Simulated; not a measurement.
# The crystal structure of FeSe₂

FeSe₂ in the orthorhombic space group Pnnm, a = 5.007 Å, b = 5.924 Å and c = 3.727 Å. Cell and atoms were relaxed with PBEsol+U.

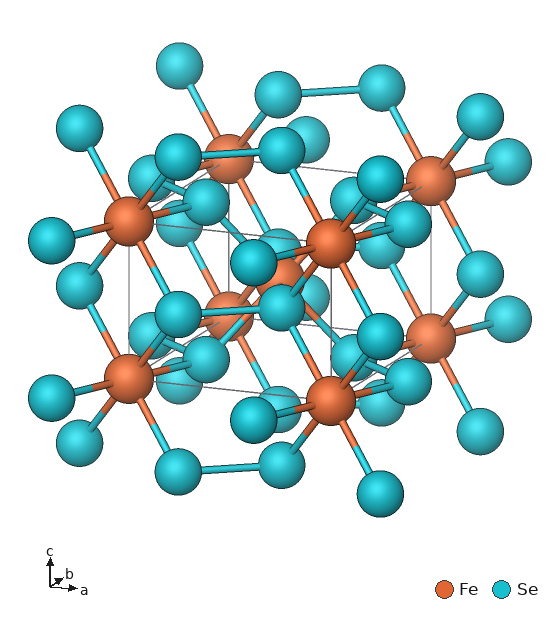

Thin lines mark the conventional cell. Atoms beyond the cell are drawn where they complete the neighbours of those inside.

Around each Fe lie six Se, at the corners of an octahedron, 2.44–2.51 Å away. The FeSe₆ octahedra share edges and corners with one another. Each Se is bound to three Fe and one Se. The bonds link all atoms into one three-dimensional net.

With 2 formula units in a cell of 110.6 Å³ the density is 6.42 g/cm³. The relaxed cell's volume is 11.2 % larger than the measured one.

Cost of the run (cell relaxation, PBEsol+U, spin-polarised, FeSe2, 6 atoms, k-mesh 6×5×8, cutoff 420 eV): 67 s of wall time on 4 threads of AMD EPYC 9R45 (Zen 5), shared host.
